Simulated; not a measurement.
# Sr: vibrational heat capacity

Strontium (Sr, space group Fm3̄m, No. 225), a = 6.030 Å. The phonons behind the curve were computed with PBE from force constants that density-functional perturbation theory gave on 4 × 4 × 4 wavevectors (a plane-wave cutoff of 420 eV and 12 × 12 × 12 k-points), at the computed lattice constants.

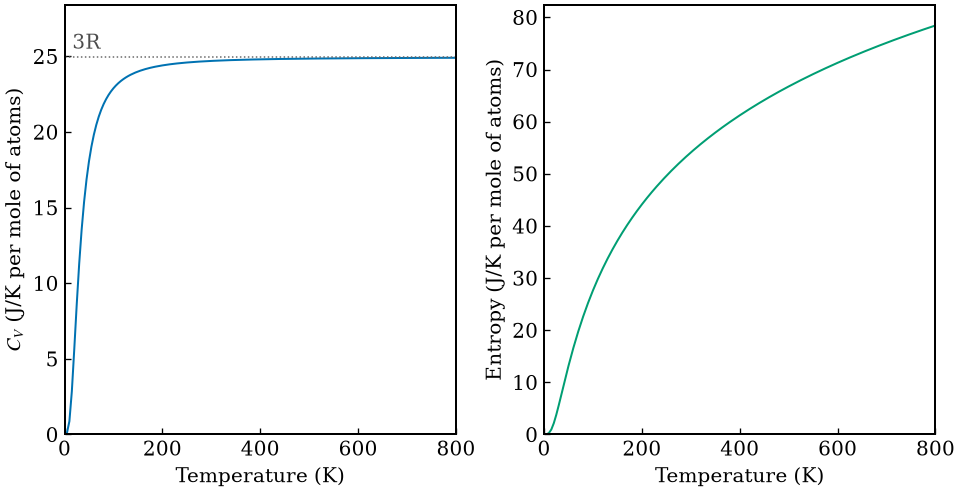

At 300 K the heat capacity is 24.7 J/K per mole of atoms, 99 % of the classical 3R = 24.9. It passes half of the classical value at 33 K. The highest phonon frequency is 103 cm⁻¹, which corresponds to 148 K: far below that temperature the stiffest modes are hardly excited. The vibrational entropy at 300 K is 54.1 J/K per mole of atoms. The calculation is harmonic and at constant volume, so a measured heat capacity at constant pressure lies somewhat higher at high temperature.

Cost of the run (DFPT phonons, PBE, Sr, 1 atom, k-mesh 12×12×12, cutoff 420 eV, q-mesh 4×4×4): 60 s of wall time on 4 threads of Arm Neoverse V2, shared host.
